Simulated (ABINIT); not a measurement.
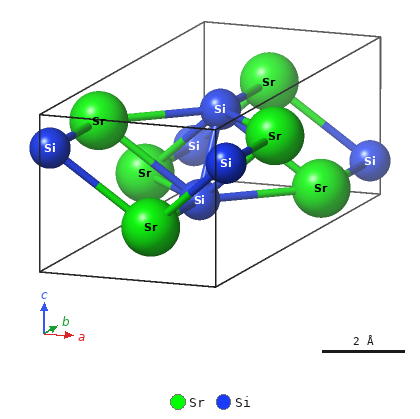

The structure as given in the input (ball-and-stick view of the cell 2 times as large as that of the calculation, set on its symmetry axes, seen slightly off an axis). An atom can appear more than once, as a periodic image. Near neighbours in the periodic cell (some may lie outside the picture): Sr has 7 Si at 3.18 to 3.31 Å; Si has 2 Si at 2.44 Å and 7 Sr at 3.18 to 3.31 Å.

# Positron calculation of SrSi (part 1 of 2)

SrSi (Cmcm, 4 atoms in the cell), computed with Kohn-Sham DFT of a periodic cell, LDA, JTH PAW LDA v2.0, no spin polarisation (ABINIT 10.8.3).

The structure derives from an entry of the Crystallography Open Database.

Input
```
# Datasets
ndtset 2

# Pseudopotentials
pp_dirpath "./"
pseudos "Sr.LDA_PW-JTH.xml, Si.LDA_PW-JTH.xml"

# Structure
acell 6.0538914309 6.0538914309 3.97679258 Angstrom
rprim
     0.3850605113    -0.9228913276     0.0000000000
     0.3850605113     0.9228913276     0.0000000000
     0.0000000000     0.0000000000     1.0000000000
ntypat 2
znucl 38 14
natom 4
typat 1 1 2 2
chkprim 0
chksymtnons 0
tolsym 1.0e-6
xred
   0.3596892200   0.6403107800            1/4
   0.6403107800   0.3596892200            3/4
   0.0635261100   0.9364738900            1/4
   0.9364738900   0.0635261100            3/4

# Plane-wave basis
ecut 15.0
pawecutdg 30.0
ecutsm 0.5

# Exchange and correlation
ixc 7

# SCF cycle
nstep 80

# Output
iomode 3
prteig 0
prtebands 0
prtwf 0

# Dataset 1: electrons
kptopt1 1
ngkpt1 4 4 5
nshiftk1 1
shiftk1 0.0 0.0 0.0
nband1 18
occopt1 3
tsmear1 0.05 eV
tolvrs1 1.0e-10
prtden1 1

# Dataset 2: positron in the electrons' density
positron2 1
ixcpositron2 11
getden2 1
kptopt2 0
nkpt2 1
kpt2 0.0 0.0 0.0
nband2 1
occopt2 2
occ2 1.0
posocc2 1.0
toldfe2 1.0e-7
nline2 10
nnsclo2 2
optforces2 0
optstress2 0
prtden2 0
```

Run on 1 thread of Arm Neoverse V2, 24 GiB of memory available, shared host.

Launched with:
```bash
abinit run.abi > log 2>&1
```

Log
```
.Version 10.8.3 of ABINIT
 DATASET    1 : space group Cm c m (# 63); Bravais oC (1-face-center ortho.)
================================================================================
 Values of the parameters that define the memory need for DATASET  1.
     intxc =       0    ionmov =       0      iscf =      17    lmnmax =      18
     lnmax =       6     mgfft =      40  mpssoang =       3    mqgrid =    3001
     natom =       4  nloc_mem =       2    nspden =       1   nspinor =       1
    nsppol =       1      nsym =       8    n1xccc =       1    ntypat =       2
    occopt =       3   xclevel =       1
       mpw =        1962          nfft =       48000          nkpt =          21
 PAW method is used; the additional fine FFT grid is defined by:
   mgfftf=        60    nfftf =    144000
================================================================================
================================================================================

 DATASET    2 : space group Cm c m (# 63); Bravais oC (1-face-center ortho.)
================================================================================
 Values of the parameters that define the memory need for DATASET  2.
     intxc =       0    ionmov =       0      iscf =      17    lmnmax =      18
     lnmax =       6     mgfft =      40  mpssoang =       3    mqgrid =    3001
     natom =       4  nloc_mem =       2    nspden =       1   nspinor =       1
    nsppol =       1      nsym =       8    n1xccc =       1    ntypat =       2
    occopt =       2   xclevel =       1
       mpw =         965          nfft =       48000          nkpt =           1
 PAW method is used; the additional fine FFT grid is defined by:
   mgfftf=        60    nfftf =    144000
================================================================================
================================================================================

--------------------------------------------------------------------------------
------------- Echo of variables that govern the present computation ------------
--------------------------------------------------------------------------------
 -outvars: echo values of preprocessed input variables --------
            acell      1.1440196800E+01  1.1440196800E+01  7.5150488357E+00 Bohr
              amu      8.76200000E+01  2.80855000E+01
          chkprim           0
      chksymtnons           0
             ecut      1.50000000E+01 Hartree
           ecutsm      5.00000000E-01 Hartree
           getden1          0
           getden2          1
              ixc           7
      ixcpositron1          1
      ixcpositron2         11
           jdtset        1    2
           kptopt1          1
           kptopt2          0
         kptrlatt        4    0    0      0    4    0      0    0    5
          kptrlen1     3.52413442E+01
          kptrlen2     3.00000000E+01
            natom           4
            nband1         18
            nband2          1
           ndtset           2
            ngfft          40      40      30
          ngfftdg          60      60      40
             nkpt1         21
             nkpt2          1
            nline1          4
            nline2         10
           nnsclo1          0
           nnsclo2          2
            nstep          80
             nsym           8
           ntypat           2
           occopt1          3
           occopt2          2
        optforces1          2
        optforces2          0
        optstress1          1
        optstress2          0
        pawecutdg      3.00000000E+01 Hartree
         positron1          0
         positron2          1
           prtden1          1
           prtden2          0
        prtebands           0
           prteig           0
            prtwf           0
            rprim      3.8506051130E-01 -9.2289132760E-01  0.0000000000E+00
                       3.8506051130E-01  9.2289132760E-01  0.0000000000E+00
                       0.0000000000E+00  0.0000000000E+00  1.0000000000E+00
           shiftk1     0.00000000E+00  0.00000000E+00  0.00000000E+00
           shiftk2     5.00000000E-01  5.00000000E-01  5.00000000E-01
          spgroup          63
           toldfe1     0.00000000E+00 Hartree
           toldfe2     1.00000000E-07 Hartree
           tolsym      1.00000000E-06
           tolvrs1     1.00000000E-10
           tolvrs2     0.00000000E+00
           tsmear1     1.83746611E-03 Hartree
           tsmear2     1.00000000E-02 Hartree
            typat      1  1  2  2
           useylm           1
           xangst      2.3311145297E+00  1.5678561998E+00  9.9419814500E-01
                       2.3311145297E+00 -1.5678561998E+00  2.9825944350E+00
                       2.3311145297E+00  4.8772324870E+00  9.9419814500E-01
                       2.3311145297E+00 -4.8772324870E+00  2.9825944350E+00
            xcart      4.4051680293E+00  2.9628188225E+00  1.8787622089E+00
                       4.4051680293E+00 -2.9628188225E+00  5.6362866268E+00
                       4.4051680293E+00  9.2166336528E+00  1.8787622089E+00
                       4.4051680293E+00 -9.2166336528E+00  5.6362866268E+00
             xred      3.5968922000E-01  6.4031078000E-01  2.5000000000E-01
                       6.4031078000E-01  3.5968922000E-01  7.5000000000E-01
                       6.3526110000E-02  9.3647389000E-01  2.5000000000E-01
                       9.3647389000E-01  6.3526110000E-02  7.5000000000E-01
            znucl       38.00000   14.00000

================================================================================

 chkinp: Checking input parameters for consistency, jdtset=   1.

 chkinp: Checking input parameters for consistency, jdtset=   2.

================================================================================
== DATASET  1 ==================================================================

--- !DatasetInfo
iteration_state: {dtset: 1, }
dimensions: {natom: 4, nkpt: 21, mband: 18, nsppol: 1, nspinor: 1, nspden: 1, mpw: 1962, }
cutoff_energies: {ecut:  15.0, pawecutdg:  30.0, }
electrons: {nelect:   2.80000000E+01, charge:   0.00000000E+00, occopt:   3.00000000E+00, tsmear:   1.83746611E-03, }
meta: {optdriver: 0, ionmov: 0, optcell: 0, iscf: 17, paral_kgb: 0, }
...

 Exchange-correlation functional for the present dataset will be:
  LDA: Perdew-Wang 92 LSD fit to Ceperley-Alder data - ixc=7
  J.P.Perdew and Y.Wang, PRB 45, 13244 (1992)

 Real(R)+Recip(G) space primitive vectors, cartesian coordinates (Bohr,Bohr^-1):
 R(1)=  4.4051680-10.5580584  0.0000000  G(1)=  0.1135030 -0.0473572  0.0000000
 R(2)=  4.4051680 10.5580584  0.0000000  G(2)=  0.1135030  0.0473572  0.0000000
 R(3)=  0.0000000  0.0000000  7.5150488  G(3)=  0.0000000  0.0000000  0.1330663
 Unit cell volume ucvol=  6.9905016E+02 bohr^3
 Angles (23,13,12)=  9.00000000E+01  9.00000000E+01  1.34705006E+02 degrees

 Coarse grid specifications (used for wave-functions):

 getcut: wavevector=  0.0000  0.0000  0.0000  ngfft=  40  40  30
         ecut(hartree)=     15.000   => boxcut(ratio)=   2.00549

 Fine grid specifications (used for densities):

 getcut: wavevector=  0.0000  0.0000  0.0000  ngfft=  60  60  40
         ecut(hartree)=     30.000   => boxcut(ratio)=   2.12715

--- Pseudopotential description ------------------------------------------------
- pspini: atom type   1  psp file is ./Sr.LDA_PW-JTH.xml
 Pseudopotential format is: paw10
 basis_size (lnmax)=  6 (lmn_size= 18), orbitals=   0   0   1   1   2   2
 Spheres core radius: rc_sph= 2.20669967
 Shapefunction is SIN type: shapef(r)=[sin(pi*r/rshp)/(pi*r/rshp)]**2
 Radius for shape functions =  1.70850426
 Compensation charge density is not taken into account in XC energy/potential

- pspini: atom type   2  psp file is ./Si.LDA_PW-JTH.xml
 Pseudopotential format is: paw10
 basis_size (lnmax)=  4 (lmn_size=  8), orbitals=   0   0   1   1
 Spheres core radius: rc_sph= 1.90944987
 Shapefunction is BESSEL type: shapef(r,l)=aa(1,l)*jl(q(1,l)*r)+aa(2,l)*jl(q(2,l)*r)
 Radius for shape functions =  1.60149249
 Compensation charge density is not taken into account in XC energy/potential

   1.53440848E+03                                ecore*ucvol(ha*bohr**3)
--------------------------------------------------------------------------------

================================================================================

--- !BeginCycle
iteration_state: {dtset: 1, }
solver: {iscf: 17, nstep: 80, nline: 4, wfoptalg: 10, }
tolerances: {tolvrs: 1.00E-10, }
...

     iter   Etot(hartree)      deltaE(h)  residm     nres2
 ETOT  1  -70.400414340931    -7.040E+01 6.908E-02 3.821E+00
 ETOT  2  -70.458144432390    -5.773E-02 1.609E-02 7.005E-01
 ETOT  3  -70.455607702837     2.537E-03 3.393E-03 1.876E-01
 ETOT  4  -70.454849389999     7.583E-04 3.734E-03 3.299E-03
 ETOT  5  -70.454899478678    -5.009E-05 2.098E-03 3.441E-04
 ETOT  6  -70.454907681063    -8.202E-06 1.551E-03 9.527E-05
 ETOT  7  -70.454909585227    -1.904E-06 5.791E-04 1.099E-05
 ETOT  8  -70.454910108614    -5.234E-07 6.741E-04 2.824E-06
 ETOT  9  -70.454910216445    -1.078E-07 4.723E-04 1.547E-07
 ETOT 10  -70.454910244756    -2.831E-08 4.429E-04 6.154E-08
 ETOT 11  -70.454910251106    -6.350E-09 4.492E-04 2.014E-09
 ETOT 12  -70.454910252622    -1.516E-09 2.589E-04 6.921E-09
 ETOT 13  -70.454910252980    -3.583E-10 2.011E-04 3.951E-10
 ETOT 14  -70.454910253067    -8.701E-11 9.150E-05 8.448E-10
 ETOT 15  -70.454910253088    -2.073E-11 6.476E-05 1.021E-10
 ETOT 16  -70.454910253093    -5.230E-12 5.911E-05 1.505E-10
 ETOT 17  -70.454910253094    -4.974E-13 1.874E-05 3.291E-11

 At SCF step   17       nres2   =  3.29E-11 < tolvrs=  1.00E-10 =>converged.

 Cartesian components of stress tensor (hartree/bohr^3)
  sigma(1 1)=  2.03705677E-07  sigma(3 2)=  0.00000000E+00
  sigma(2 2)= -1.06573883E-07  sigma(3 1)=  0.00000000E+00
  sigma(3 3)=  4.35599066E-07  sigma(2 1)=  0.00000000E+00

--- !ResultsGS
iteration_state: {dtset: 1, }
comment   : Summary of ground state results
lattice_vectors:
- [  4.4051680, -10.5580584,   0.0000000, ]
- [  4.4051680,  10.5580584,   0.0000000, ]
- [  0.0000000,   0.0000000,   7.5150488, ]
lattice_lengths: [  11.44020,   11.44020,    7.51505, ]
lattice_angles: [ 90.000,  90.000, 134.705, ] # degrees, (23, 13, 12)
lattice_volume:   6.9905016E+02
convergence: {deltae: -4.974E-13, res2:  3.291E-11, residm:  1.874E-05, diffor: null, }
etotal    :  -7.04549103E+01
entropy   :   0.00000000E+00
fermie    :   2.22032575E-01
cartesian_stress_tensor: # hartree/bohr^3
- [  2.03705677E-07,   0.00000000E+00,   0.00000000E+00, ]
- [  0.00000000E+00,  -1.06573883E-07,   0.00000000E+00, ]
- [  0.00000000E+00,   0.00000000E+00,   4.35599066E-07, ]
pressure_GPa:  -5.2245E-03
xred      :
- [  3.5969E-01,   6.4031E-01,   2.5000E-01, Sr]
- [  6.4031E-01,   3.5969E-01,   7.5000E-01, Sr]
- [  6.3526E-02,   9.3647E-01,   2.5000E-01, Si]
- [  9.3647E-01,   6.3526E-02,   7.5000E-01, Si]
cartesian_forces: # hartree/bohr
- [  3.18542766E-21,   1.74579249E-05,   3.14912487E-31, ]
- [ -3.02961491E-21,  -1.74579249E-05,   7.34795802E-31, ]
- [ -3.25518311E-21,   1.36133846E-05,  -9.44737460E-31, ]
- [  3.09937036E-21,  -1.36133846E-05,  -1.04970829E-31, ]
force_length_stats: {min:   1.36133846E-05, max:   1.74579249E-05, mean:   1.55356548E-05, }
...

 Integrated electronic density in atomic spheres:
 ------------------------------------------------
 Atom  Sphere_radius  Integrated_density
    1        2.20670          7.32115254
    2        2.20670          7.32115254
    3        1.90945          1.51876359
    4        1.90945          1.51876359

================================================================================

 ----iterations are completed or convergence reached----
```
